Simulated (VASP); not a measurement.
# Neighbours in CrB₂, shell by shell

CrB₂ in the hexagonal space group P6/mmm, a = 2.954 Å and c = 2.850 Å. This is the relaxed structure, by LDA in VASP.

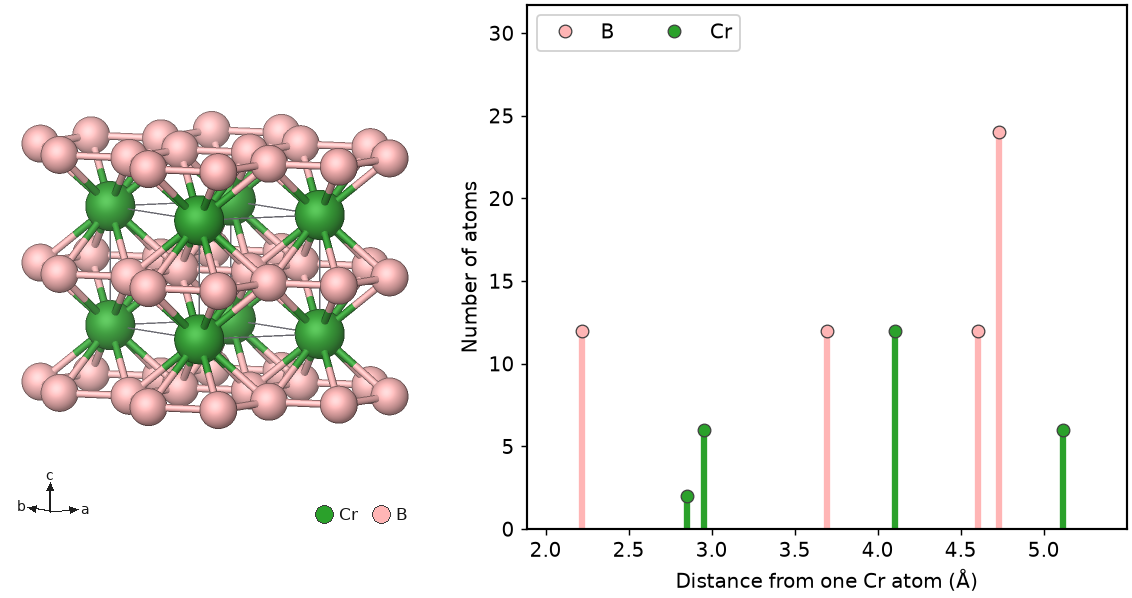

Counting outward from one Cr, the atoms come in shells: 12 B at 2.22 Å, 2 Cr at 2.85 Å, 6 Cr at 2.95 Å and 12 B at 3.70 Å. A pair distribution function has its peaks at these distances, each broadened by the atoms' motion. The nearest other Cr atoms lie 2.85 Å away, 1.28 times as far as the first shell.

| distance (Å) | element | atoms |
| --- | --- | --- |
| 2.222 | B | 12 |
| 2.850 | Cr | 2 |
| 2.954 | Cr | 6 |
| 3.696 | B | 12 |
| 4.104 | Cr | 12 |
| 4.602 | B | 12 |
| 4.732 | B | 24 |
| 5.116 | Cr | 6 |

The relaxed cell's volume is 8.2 % smaller than the measured one.

Cost of the run (VASP, cell relaxation, LDA, spin-polarised, CrB2, 6 atoms, k-mesh 10×10×5, cutoff 520 eV): 2 min of wall time on 8 MPI ranks of AMD EPYC 7R43 (Zen 3), shared host.
